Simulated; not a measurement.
# ErRu2C: what a guessed cell relaxes into, part 2 of 3

Aim: relax a trial structure of ErRu2C and see where it ends.

DFT PBE, scalar-relativistic, plane waves, PAW; 4f electrons in the core of a trivalent norm-conserving potential. Earlier steps stand in the parts before.

## Step 4: Spin check on a coarse mesh

Input file input.yaml:

```yaml
crystal:
  lattice:
    - [2.8157048339, 0.0, 0.0]
    - [0.0, 2.8157048339, 0.0]
    - [0.0, 0.0, 7.0786527942]
  atoms:
    - { symbol: Er, position: [0.5, 0.5, 0.0] }
    - { symbol: Ru, position: [0.0, 0.0, 0.6751379253], spin: 1.0 }
    - { symbol: Ru, position: [0.0, 0.0, 0.3248620747], spin: 1.0 }
    - { symbol: C, position: [0.5, 0.5, 0.5] }
basis:
  ecutwfc: 770
kpoints:
  mp_grid: { grid: [6, 6, 4] }
hamiltonian:
  xc: pbe
  pseudopotentials:
    kind: paw
    paw: { Er: "pseudopotentials/pbe/nc/lanthanide_3plus/Er.nc.paw" }
scf:
  occupations: { method: gaussian, width: 0.1 }
  lower_state_search: "off"
output:
  forces: true
  stress: true
  eigenvalues: true
  populations: true
magnetization:
  spin_polarized: true
```

Run with:

```bash
dft run input.yaml --threads 1 --pin off --max-ram 2560MiB --backend cpu --events-out ev --progress --plain --runs-dir out
```

The program printed (excerpt; [...] marks lines left out):

```text
[...]
SCF converged after 18 iterations
Magnetization: -0.0000 μB (23.5000 up, 23.5000 down)
Absolute magnetization: 0.0000 μB (∫|ρ↑−ρ↓|, with the PAW one-centre terms)
Spin contamination: 0.0000 ħ² per cell (⟨S²⟩ above its minimum at these occupations)
[...]
       -0.035746       0.000000       0.000000
        0.000000      -0.035746       0.000000
        0.000000       0.000000       0.237416
  P = ⅓ Tr σ = 0.0553 GPa (0.553 kbar)
--- Band table (eV; the first three rows and the last of 60) ---
[...]
--- Löwdin populations: 4 sites ---
  site symbol       q [e]    m [muB]
     0     Er     11.0090     0.0000
     1     Ru     15.6292    -0.0000
     2     Ru     15.6292    -0.0000
     3      C      4.5555     0.0000
  spilling = 0.003770 (of n_electrons = 47.000000)
```

Wall time 60 s (1 thread of Arm Neoverse N1, shared host); peak memory 0.47 GiB.

By site:

```
atom  Löwdin electrons
 Er1             11.01
 Ru2             15.63
 Ru3             15.63
  C4              4.56
```

The Löwdin counts miss 0.18 of the 47 electrons, which the atomic orbitals do not span, so they are no charges.

The same cell is solved with trial moments on Ru. The largest site moment that stays is 0.00 μB and the cell's total 0.00 μB. The workflow keeps spin only above 0.25 μB on a site, so the next run goes without spin.

## Step 5: Full relaxation

The end of the coarse run is made exact in the group found at a tolerance of 0.06 Å and reduced to its primitive cell.

Input file input.yaml:

```yaml
crystal:
  lattice:
    - [2.8157048339, 0.0, 0.0]
    - [0.0, 2.8157048339, 0.0]
    - [0.0, 0.0, 7.0786527942]
  atoms:
    - { symbol: Er, position: [0.5, 0.5, 0.0] }
    - { symbol: Ru, position: [0.0, 0.0, 0.6751379253] }
    - { symbol: Ru, position: [0.0, 0.0, 0.3248620747] }
    - { symbol: C, position: [0.5, 0.5, 0.5] }
basis:
  ecutwfc: 770
kpoints:
  mp_grid: { grid: [16, 16, 8] }
hamiltonian:
  xc: pbe
  pseudopotentials:
    kind: paw
    paw: { Er: "pseudopotentials/pbe/nc/lanthanide_3plus/Er.nc.paw" }
scf:
  occupations: { method: gaussian, width: 0.1 }
output:
  forces: true
  stress: true
  eigenvalues: true
  write_density: true
  write_potential: true
  elf: true
  volumetric_format: npy
relax:
  adjacent_minimum: "off"
  f_tol: 0.01
  max_steps: 80
  cell: { stress_tol: 0.05 }
```

Run with:

```bash
dft run input.yaml --threads 1 --pin off --max-ram 2560MiB --backend cpu --events-out ev --progress --plain --runs-dir out
```

The program printed:

```text
Warning: RAYON_NUM_THREADS=1 ignored (pool sized by the plan → 1); use --threads N
Er: read from a norm-conserving record beside PAW files; such a site has no one-centre terms, and under a hybrid no exact exchange with its core (scaled_semilocal), whatever hamiltonian.pseudopotentials.frozen_core_exchange says
Engine: dft, aarch64-unknown-linux-gnu
Pseudopotentials: kind: paw
Pseudopotential: Er, nc, valence charge 11, recommended cutoff 761.918815 eV (normal), <dir>
Pseudopotential: Ru, paw, valence charge 16, recommended cutoff 420 eV (normal), Ru.paw
Pseudopotential: C, paw, valence charge 4, recommended cutoff 420 eV (normal), C.paw
Functional definition: PBE
  parameter kappa = 0.804
  parameter beta = 0.06672455060314922
  exchange = pbe_x(kappa = kappa, mu = beta*pi^2/3)
  correlation = pbe_c(beta = beta)
Crystal: 4 atoms, lattice volume = 56.121 Å³
Basis set: ecut = 770 eV, 2697 PW (Γ), exchange–correlation on 54×54×144 points (8 copies of the dense FFT grid, shifted against one another)
Bands: 29, of which v1, the nominal top of the filled ones, is band 24 counted from 1 (23 counted from 0)
Symmetry: 16 space group operations
Space group: P4/mmm (ITA 123), of the structure as read, at distance tolerance 3.8e-5 Å
k-points: 225 of 2048
Non-local potential: Er, projectors of the file, l = 0: 2, l = 1: 2, l = 2: 2, l = 3: 1
Non-local potential: Ru, projectors of the file, l = 0: 3, l = 1: 2, l = 2: 2, l = 3: 1
Non-local potential: C, projectors of the file, l = 0: 2, l = 1: 2, l = 2: 1
PAW form: soft (Blöchl's): semilocal exchange-correlation on the pseudo side does not see the compensation charge
PAW one-centre angular grid: Ru, 590 points (default); XC on 64 Gauss nodes
PAW one-centre angular grid: C, 110 points (default); XC on 64 Gauss nodes
Initial density: superposition of atomic densities (chi_scale 0.1, normalization cell, long waves kept (reshape's long-wave potential 0.20 eV rms))
Initial wavefunctions: pseudopotential atomic-orbital guess
Functional: x = pbe(κ = 0.804, μ = 0.2195149727645171), c = pbe(β = 0.06672455060314922)
SCF iter   1: F=—  HF=-13262.048863 eV  |F-HF|=—  |Δ(HF+E_count)|=         —  Δρ=3.53e-1  dr2=3.50e2  ethr=3.10e-3  ⟨swp⟩=5.4  Hψ=25495  notcnv=0
preconditioner: auto → Kerker (q_TF=auto, 2.649 Å⁻¹)  [metal: Δε(μ)=0.019 eV  Ē_g=5.772 eV  σ=0.100 eV  W_gap=0.11  n_scr=16 (ndim 8)  ℏωp=23.8 eV  f_vac=0.000  D(μ)=3.10/eV (n_scr^D=30)]
SCF iter   2: F=—  HF=-13236.567573 eV  |F-HF|=—  |Δ(HF+E_count)|=    2.55e1  Δρ=9.11e-2  dr2=3.55e1  ethr=3.10e-3  ⟨swp⟩=4.6  Hψ=17510  notcnv=0  defer=162
SCF iter   3: F=—  HF=-13234.235232 eV  |F-HF|=—  |Δ(HF+E_count)|=    2.33e0  Δρ=4.57e-2  dr2=1.95e0  ethr=3.10e-3  ⟨swp⟩=3.4  Hψ=12441  notcnv=0  defer=116
SCF iter   4: F=—  HF=-13233.955564 eV  |F-HF|=—  |Δ(HF+E_count)|=   2.80e-1  Δρ=2.35e-2  dr2=7.50e-1  ethr=3.10e-3  ⟨swp⟩=2.3  Hψ=11686  notcnv=0  defer=108
SCF iter   5: F=—  HF=-13233.888053 eV  |F-HF|=—  |Δ(HF+E_count)|=   6.75e-2  Δρ=6.72e-3  dr2=4.19e-2  ethr=1.60e-3  ⟨swp⟩=2.0  Hψ=7850  notcnv=0  defer=115
SCF iter   6: F=—  HF=-13233.883368 eV  |F-HF|=—  |Δ(HF+E_count)|=   4.68e-3  Δρ=9.67e-4  dr2=4.34e-4  ethr=8.92e-5  ⟨swp⟩=2.7  Hψ=10996  notcnv=0  defer=112
SCF iter   7: F=—  HF=-13233.883380 eV  |F-HF|=—  |Δ(HF+E_count)|=   1.21e-5  Δρ=2.24e-4  dr2=3.44e-5  ethr=9.23e-7  ⟨swp⟩=2.3  Hψ=10013  notcnv=0  defer=112
SCF iter   8: F=—  HF=-13233.883378 eV  |F-HF|=—  |Δ(HF+E_count)|=   2.65e-6  Δρ=7.57e-5  dr2=5.24e-6  ethr=7.31e-8  ⟨swp⟩=1.2  Hψ=7012  notcnv=0  defer=111
SCF iter   9: F=—  HF=-13233.883378 eV  |F-HF|=—  |Δ(HF+E_count)|=   2.76e-7  Δρ=1.84e-5  dr2=3.10e-7  ethr=1.11e-8  ⟨swp⟩=1.2  Hψ=6613  notcnv=0  defer=111
SCF iter  10: F=-13233.883378 eV  HF=-13233.883378 eV  |F-HF|=8.69e-9  |Δ(HF+E_count)|=   2.60e-8  Δρ=3.64e-6  dr2=1.12e-8  ethr=2.13e-10  ⟨swp⟩=11.6  Hψ=50206  notcnv=0
SCF 1 converged in 10 iterations: F = -13233.883378 eV  dr2 = 1.12e-8
relax step   1: F+E_penalty+E_count = -13233.88337753 eV  Δ(F+E_penalty+E_count) = +0.000e0 eV  max|allowed force component| = 9.039e-2 eV/Å  Δτ_max = 0.0000 Å  P = -0.153 GPa  Ω = 56.121 Å³  (10 SCF iters, dr2 threshold 1.00e-7 eV, accepted)
Crystal: 4 atoms, lattice volume = 56.559 Å³
Basis set: ecut = 770 eV, 2769 PW (Γ), exchange–correlation on 54×54×144 points (8 copies of the dense FFT grid, shifted against one another)
Initial density: handed on by an earlier stage of this run
Initial wavefunctions: those handed on with the density
iter 1 solved again at ethr=2.95e-5 eV; its pass at ethr=3.10e-3 eV (dr2=1.39e-2 eV) is discarded
SCF iter   1: F=—  HF=-13233.883654 eV  |F-HF|=—  |Δ(HF+E_count)|=         —  Δρ=2.79e-3  dr2=1.53e-2  ethr=2.95e-5  ⟨swp⟩=2.0  Hψ=32401  notcnv=0
preconditioner: auto → Kerker (q_TF=auto, 2.645 Å⁻¹)  [metal: Δε(μ)=0.006 eV  Ē_g=9.659 eV  σ=0.100 eV  W_gap=0.03  n_scr=18 (ndim 8)  ℏωp=26.6 eV  f_vac=0.000  D(μ)=4.06/eV (n_scr^D=48)]
SCF iter   2: F=—  HF=-13233.882402 eV  |F-HF|=—  |Δ(HF+E_count)|=   1.25e-3  Δρ=1.43e-3  dr2=2.94e-3  ethr=2.95e-5  ⟨swp⟩=1.0  Hψ=6525  notcnv=0
SCF iter   3: F=—  HF=-13233.882039 eV  |F-HF|=—  |Δ(HF+E_count)|=   3.64e-4  Δρ=3.90e-4  dr2=1.69e-4  ethr=6.25e-6  ⟨swp⟩=1.2  Hψ=6574  notcnv=0
SCF iter   4: F=—  HF=-13233.882018 eV  |F-HF|=—  |Δ(HF+E_count)|=   2.07e-5  Δρ=8.94e-5  dr2=4.88e-6  ethr=3.60e-7  ⟨swp⟩=1.8  Hψ=7549  notcnv=0
iter 5 did not close the SCF: its close was put off for the readings that it lacked (scf_convergence_deferred on its scf_iter line)
SCF iter   5: F=-13233.882017 eV  HF=-13233.882018 eV  |F-HF|=1.45e-7  |Δ(HF+E_count)|=   3.21e-7  Δρ=2.74e-5  dr2=3.65e-7  ethr=1.04e-8  ⟨swp⟩=2.0  Hψ=11470  notcnv=0
SCF iter   6: F=-13233.882018 eV  HF=-13233.882018 eV  |F-HF|=5.53e-9  |Δ(HF+E_count)|=   6.77e-9  Δρ=5.98e-6  dr2=1.42e-8  ethr=7.77e-10  ⟨swp⟩=7.0  Hψ=44439  notcnv=0
SCF 2 converged in 6 iterations: F = -13233.882018 eV  dr2 = 1.42e-8
relax step   2: F+E_penalty+E_count = -13233.88201752 eV  Δ(F+E_penalty+E_count) = +1.360e-3 eV  max|allowed force component| = 7.122e-2 eV/Å  Δτ_max = 0.0161 Å  P = -1.244 GPa  Ω = 56.559 Å³  energy of the carried Pulay correction = -1.710e-5 eV  (6 SCF iters, dr2 threshold 4.00e-7 eV, rejected (line search))
Crystal: 4 atoms, lattice volume = 55.982 Å³
Basis set: ecut = 770 eV, 2713 PW (Γ), exchange–correlation on 54×54×144 points (8 copies of the dense FFT grid, shifted against one another)
iter 1 solved again at ethr=1.09e-4 eV; its pass at ethr=3.10e-3 eV (dr2=5.14e-2 eV) is discarded
SCF iter   1: F=—  HF=-13233.888551 eV  |F-HF|=—  |Δ(HF+E_count)|=         —  Δρ=4.06e-3  dr2=5.00e-2  ethr=1.09e-4  ⟨swp⟩=1.0  Hψ=31104  notcnv=0
preconditioner: auto → Kerker (q_TF=auto, 2.650 Å⁻¹)  [metal: Δε(μ)=0.010 eV  Ē_g=9.696 eV  σ=0.100 eV  W_gap=0.06  n_scr=18 (ndim 8)  ℏωp=26.7 eV  f_vac=0.000  D(μ)=3.98/eV (n_scr^D=48)]
SCF iter   2: F=—  HF=-13233.885332 eV  |F-HF|=—  |Δ(HF+E_count)|=   3.22e-3  Δρ=1.33e-3  dr2=6.55e-3  ethr=1.06e-4  ⟨swp⟩=1.0  Hψ=6525  notcnv=0
SCF iter   3: F=—  HF=-13233.884792 eV  |F-HF|=—  |Δ(HF+E_count)|=   5.40e-4  Δρ=4.61e-4  dr2=2.96e-4  ethr=1.39e-5  ⟨swp⟩=1.0  Hψ=6536  notcnv=0
SCF iter   4: F=—  HF=-13233.884743 eV  |F-HF|=—  |Δ(HF+E_count)|=   4.87e-5  Δρ=8.34e-5  dr2=3.60e-6  ethr=6.31e-7  ⟨swp⟩=2.4  Hψ=11339  notcnv=0
SCF iter   5: F=—  HF=-13233.884744 eV  |F-HF|=—  |Δ(HF+E_count)|=   1.18e-6  Δρ=1.42e-5  dr2=1.18e-7  ethr=7.65e-9  ⟨swp⟩=2.0  Hψ=9096  notcnv=0
SCF iter   6: F=—  HF=-13233.884744 eV  |F-HF|=—  |Δ(HF+E_count)|=   1.29e-8  Δρ=3.82e-6  dr2=1.03e-8  ethr=2.50e-10  ⟨swp⟩=2.1  Hψ=11151  notcnv=0
SCF iter   7: F=—  HF=-13233.884744 eV  |F-HF|=—  |Δ(HF+E_count)|=  4.00e-11  Δρ=7.69e-7  dr2=3.58e-10  ethr=2.19e-11  ⟨swp⟩=1.5  Hψ=7143  notcnv=0
SCF iter   8: F=-13233.884744 eV  HF=-13233.884744 eV  |F-HF|=7.28e-12  |Δ(HF+E_count)|=  1.64e-11  Δρ=2.40e-7  dr2=2.49e-11  ethr=1.00e-12  ⟨swp⟩=6.1  Hψ=32696  notcnv=0
the search or the solves at the SCF's close seem to have found levels that the self-consistency loop had missed (the run counts 2). By its estimate they hold under 1e-12 electrons; where the run keeps them, the occupations were computed again with them
SCF 3 converged in 8 iterations: F = -13233.884744 eV  dr2 = 2.49e-11
relax step   3: F+E_penalty+E_count = -13233.88474446 eV  Δ(F+E_penalty+E_count) = -1.367e-3 eV  max|allowed force component| = 1.811e-2 eV/Å  Δτ_max = 0.0084 Å  P = +0.489 GPa  Ω = 55.982 Å³  energy of the carried Pulay correction = +5.445e-6 eV  (8 SCF iters, accepted)
[... 11 lines left out ...]
relax step   4: F+E_penalty+E_count = -13233.88499060 eV  Δ(F+E_penalty+E_count) = -2.461e-4 eV  max|allowed force component| = 4.464e-3 eV/Å  Δτ_max = 0.0004 Å  P = -0.052 GPa  Ω = 56.142 Å³  energy of the carried Pulay correction = -8.269e-7 eV  (6 SCF iters, dr2 threshold 4.00e-7 eV, accepted)
[... 11 lines left out ...]
relax step   5: F+E_penalty+E_count = -13233.88499151 eV  Δ(F+E_penalty+E_count) = -9.109e-7 eV  max|allowed force component| = 8.807e-3 eV/Å  Δτ_max = 0.0005 Å  P = -0.031 GPa  Ω = 56.129 Å³  energy of the carried Pulay correction = -2.983e-7 eV  (6 SCF iters, dr2 threshold 9.77e-9 eV, accepted)
[... 13 lines left out ...]
relax step   6: F+E_penalty+E_count = -13233.88499558 eV  Δ(F+E_penalty+E_count) = -4.074e-6 eV  max|allowed force component| = 1.016e-4 eV/Å  Δτ_max = 0.0002 Å  P = -0.001 GPa  Ω = 56.124 Å³  energy of the carried Pulay correction = -1.123e-7 eV  (6 SCF iters, accepted)
Initial wavefunctions: pseudopotential atomic-orbital guess (no wavefunctions were taken with the density)
iter 1 solved again at ethr=9.04e-8 eV; its pass at ethr=3.10e-3 eV (dr2=4.25e-5 eV) is discarded
SCF iter   1: F=—  HF=-13233.884996 eV  |F-HF|=—  |Δ(HF+E_count)|=         —  Δρ=2.42e-5  dr2=4.45e-9  ethr=9.04e-8  ⟨swp⟩=3.0  Hψ=42857  notcnv=0
eigensolver tolerance schedule: the retry pair's looser diagonalisation over-reported the residual by 9546.94 of it (diagonalisation noise at 0.39 of the residual, at the tolerance the schedule requests for it); recorded, not acted on — ethr = c·dr2/N_el stays at c = 1.0e-1
SCF iter   2: F=—  HF=-13233.884996 eV  |F-HF|=—  |Δ(HF+E_count)|=   3.06e-7  Δρ=1.22e-5  dr2=1.13e-9  ethr=9.47e-12  ⟨swp⟩=3.0  Hψ=14705  notcnv=0
SCF iter   3: F=—  HF=-13233.884996 eV  |F-HF|=—  |Δ(HF+E_count)|=   3.58e-7  Δρ=1.41e-6  dr2=5.21e-11  ethr=2.41e-12  ⟨swp⟩=2.4  Hψ=9476  notcnv=0
iter 4 did not close the SCF: its close was put off for the readings that it lacked (scf_convergence_deferred on its scf_iter line)
SCF iter   4: F=-13233.884996 eV  HF=-13233.884996 eV  |F-HF|=9.09e-12  |Δ(HF+E_count)|=   4.65e-9  Δρ=1.18e-7  dr2=8.55e-12  ethr=1.00e-12  ⟨swp⟩=1.0  Hψ=6525  notcnv=0
iter 5 did not close the SCF: its close was put off for the readings that it lacked (scf_convergence_deferred on its scf_iter line)
SCF iter   5: F=-13233.884996 eV  HF=-13233.884996 eV  |F-HF|=1.82e-12  |Δ(HF+E_count)|=  1.82e-12  Δρ=3.73e-8  dr2=1.10e-12  ethr=1.00e-12  ⟨swp⟩=1.0  Hψ=6525  notcnv=0
iter 6 did not close the SCF: its close was put off for the readings that it lacked (scf_convergence_deferred on its scf_iter line)
SCF iter   6: F=-13233.884996 eV  HF=-13233.884996 eV  |F-HF|=7.28e-12  |Δ(HF+E_count)|=  7.28e-12  Δρ=9.40e-9  dr2=4.71e-14  ethr=1.00e-12  ⟨swp⟩=1.0  Hψ=6525  notcnv=0
iter 7 did not close the SCF: its close was put off for the readings that it lacked (scf_convergence_deferred on its scf_iter line)
SCF iter   7: F=-13233.884996 eV  HF=-13233.884996 eV  |F-HF|=0.00e0  |Δ(HF+E_count)|=  7.28e-12  Δρ=1.97e-9  dr2=2.71e-15  ethr=1.00e-12  ⟨swp⟩=1.0  Hψ=6525  notcnv=0
SCF iter   8: F=-13233.884996 eV  HF=-13233.884996 eV  |F-HF|=3.64e-12  |Δ(HF+E_count)|=    0.00e0  Δρ=7.31e-10  dr2=1.64e-16  ethr=1.00e-12  ⟨swp⟩=2.2  Hψ=19225  notcnv=0
SCF 7 converged in 8 iterations: F = -13233.884996 eV  dr2 = 1.64e-16
relax step   7: F+E_penalty+E_count = -13233.88499632 eV  Δ(F+E_penalty+E_count) = -7.349e-7 eV  max|allowed force component| = 1.001e-4 eV/Å  Δτ_max = 0.0000 Å  P = -0.001 GPa  Ω = 56.124 Å³  stress off target by 1.40e-3 GPa  SCF on the basis re-selected at this cell (its energy is not comparable with the rows above)  (8 SCF iters)
basis re-selected at this cell: Δ(F+E_penalty+E_count) = -7.349e-7 eV, ΔP = +0.000 GPa vs the last step (what re-selecting the basis moved, of the pressure what is left beyond the Pulay correction that the steps carried, after the strain that the cell walked since its last selection, with what the two solves' SCF thresholds leave and, on support functions, any second-order correction that the steps lacked; it is no measure of the basis error at this ecutwfc). This SCF's stress stands 1.40e-3 GPa from its target on what of the cell is left free (relax.cell.stress_tol is 5.00e-2 GPa) and its largest allowed force component is 1.00e-4 eV/Å (relax.f_tol is 1.00e-2 eV/Å): within both
SCF converged after 8 iterations
Free energy (F): -13233.884996 eV
Harris-Foulkes:  -13233.884996 eV  (|F-HF|=3.64e-12)
Internal energy: -13233.864862 eV  (E = F + TS)
E sigma→0 (E₀):  -13233.874929 eV
Entropy (-TS):   -0.020135 eV (-5.034 meV/atom)
Fermi energy:    18.240602 eV
--- Per-component energies (eV) ---
  E_band       = -270.135931
  E_kinetic    = 1421.364883
  E_local      = -3879.136631  (includes V_loc(G=0)·N_el)
  E_nonlocal   = 708.661797
  E_hartree    = 1337.333407
  E_xc         = -742.921436
  E_vxc        = -745.964220  (∫ρ·V_xc dr)
  E_paw        = -7020.430217  (= ΣΔE_a)
  E_vpaw       = -449.728669  (= ΣTr[D̂ρ^β])
  E_aug_tail   = 0.000095  (compensation charges beyond the density's cutoff)
  E_ewald      = -5058.736759
  E_smearing   = -0.020135  (= −TS)
  E_closure    = 0.000000  (closes the sum)
  Σ components = -13233.884996   (vs F -13233.884996, Δ=0.00e0)
--- Forces (eV/Å), atoms counted from 1 ---
  atom   1  Er     0.00000000     0.00000000     0.00000000
  atom   2  Ru     0.00000000     0.00000000    -0.00010009
  atom   3  Ru     0.00000000     0.00000000     0.00010009
  atom   4  C      0.00000000     0.00000000     0.00000000
  max |Σ_I F_I| component: 2.71e-20 eV/Å
--- Stress (GPa, compression-positive) ---
       -0.001399       0.000000       0.000000
        0.000000      -0.001399       0.000000
        0.000000       0.000000      -0.000642
  P = ⅓ Tr σ = -0.0011 GPa (-0.011 kbar)
--- Band table (eV; the first three rows and the last of 225) ---
  k-point 0: bands = ["-54.4920", "-54.4143", "-31.8783", "-24.7880", "-24.2965", "-24.2965", "-24.2317", "-24.2317", "-24.1848", "-5.7838", "-4.8563", "-4.8563", "5.4917", "11.8547", "13.2580", "13.9466", "14.4515", "14.7066", "15.1932", "15.1932", "17.8874", "18.2380", "18.2480", "18.2480", "18.4475", "18.6218", "18.7437", "21.0538", "21.0538"]
  k-point 1: bands = ["-54.4920", "-54.4143", "-31.8783", "-24.7885", "-24.2965", "-24.2965", "-24.2317", "-24.2317", "-24.1843", "-5.7842", "-4.8563", "-4.8563", "5.5001", "11.7728", "13.3319", "13.9567", "14.4648", "14.6905", "15.1868", "15.1868", "17.8973", "18.0298", "18.2770", "18.2770", "18.4485", "18.7427", "18.8992", "21.0118", "21.0118"]
  k-point 2: bands = ["-54.4920", "-54.4143", "-31.8782", "-24.7898", "-24.2965", "-24.2965", "-24.2317", "-24.2317", "-24.1829", "-5.7853", "-4.8563", "-4.8563", "5.5206", "11.5993", "13.5090", "13.9828", "14.4571", "14.6500", "15.1716", "15.1716", "17.8638", "17.9211", "18.3496", "18.3496", "18.4507", "18.7402", "19.2471", "20.9091", "20.9091"]
  k-point 224: bands = ["-54.4237", "-54.3482", "-31.4592", "-24.6959", "-24.6253", "-24.6253", "-24.5454", "-24.5454", "-24.1176", "-6.6598", "-6.6598", "-5.1948", "7.8960", "11.6395", "11.6395", "12.2574", "14.8777", "15.3497", "16.7403", "16.7403", "17.0297", "17.0297", "18.0991", "19.8428", "20.0006", "20.5100", "21.9443", "22.9703", "22.9703"]
--- Relaxed structure (6 steps of the walk, 5 accepted, 1 SCFs on fresh bases) ---
  F+E_penalty+E_count = -13233.88499632 eV   max|allowed force component| = 1.001e-4 eV/Å   (the final SCF, on the basis selected at the relaxed cell)
  cell:  # Å, volume = 56.1238 Å³
    - [2.8086317902788385, 3.485672458832401e-35, 0.0]
    - [3.485672458832401e-35, 2.8086317902788385, 0.0]
    - [0.0, 0.0, 7.114713453773323]
  atoms:
    - { symbol: Er, position: [0.5, 0.5, 0.0] }
    - { symbol: Ru, position: [-8.516547781594043e-37, 8.34955664862161e-39, 0.674049356596469] }
    - { symbol: Ru, position: [1.2190352706987551e-36, -6.262167486466207e-37, 0.3259506434035313] }
    - { symbol: C, position: [0.5, 0.5, 0.5] }
```

Wall time 12 min (1 thread of Arm Neoverse N1, shared host); peak memory 0.85 GiB.

The steps of the relaxation:

| step | energy from step 1 (eV/cell) | largest force component (eV/Å) | pressure (GPa) | volume (Å³) |
| --- | --- | --- | --- | --- |
| 1 | 0.0000 | 0.0904 | -0.15 | 56.12 |
| 2 | 0.0014 | 0.0712 | -1.24 | 56.56 |
| 3 | -0.0014 | 0.0181 | 0.49 | 55.98 |
| 4 | -0.0016 | 0.0045 | -0.05 | 56.14 |
| 5 | -0.0016 | 0.0088 | -0.03 | 56.13 |
| 6 | -0.0016 | 0.0001 | 0.00 | 56.12 |
| 7 | -0.0016 | 0.0001 | 0.00 | 56.12 |

Step 1 is the start. Step 7 repeats the geometry before it on a plane-wave basis chosen anew for that cell, so its energy need not be comparable with the rows above. Step 2 was tried and not accepted.

|  | before | after | change |
| --- | --- | --- | --- |
| a (Å) | 2.816 | 2.809 | -0.3 % |
| b (Å) | 2.816 | 2.809 | -0.3 % |
| c (Å) | 7.079 | 7.115 | +0.5 % |
| volume (Å³/atom) | 14.03 | 14.03 | 0.0 % |
| shortest distance (Å) | 2.345 | 2.340 | -0.2 % |
| space group (0.01 Å) | P4/mmm | P4/mmm | same |

The run keeps the 16 symmetry operations of the start, so it could not have lowered the symmetry.

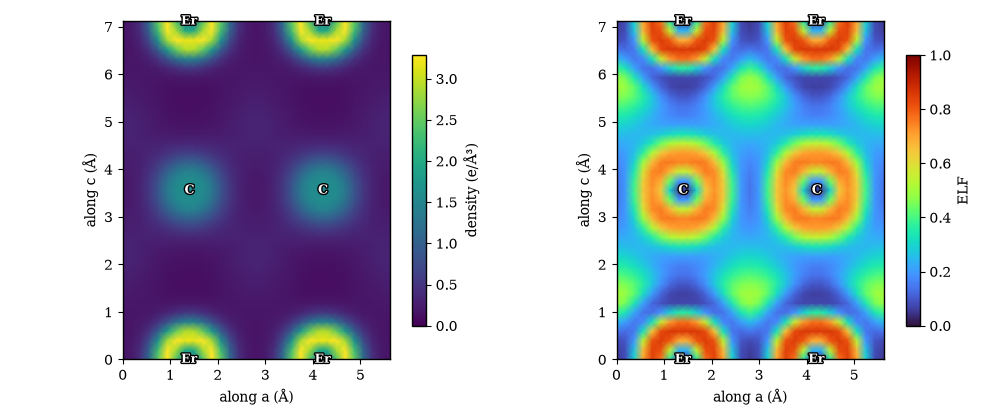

Density (left) and ELF (right) in a lattice plane of the grid's cell (edges 2.81 and 7.11 Å, at 0.500 of the third edge), which holds Er and C. Only atoms in the plane are labelled. Both are smooth fields of the valence electrons: close to the nuclei they are not physical.

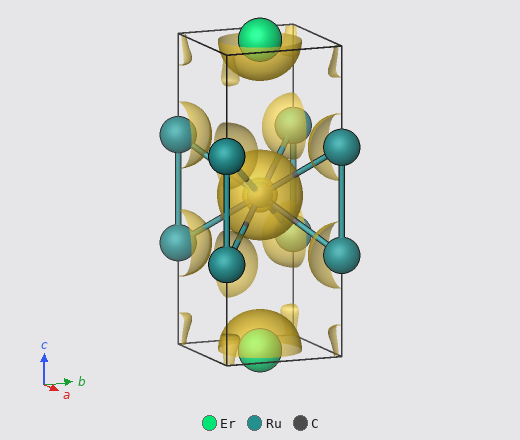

Surface of ELF = 0.52, drawn in one cell.

The highest ELF values outside the cores: 0.77 in the shell around C, 0.7 Å from C; 0.58 between the atoms, 1.9 Å from Ru.

[end of part 2 of 3]
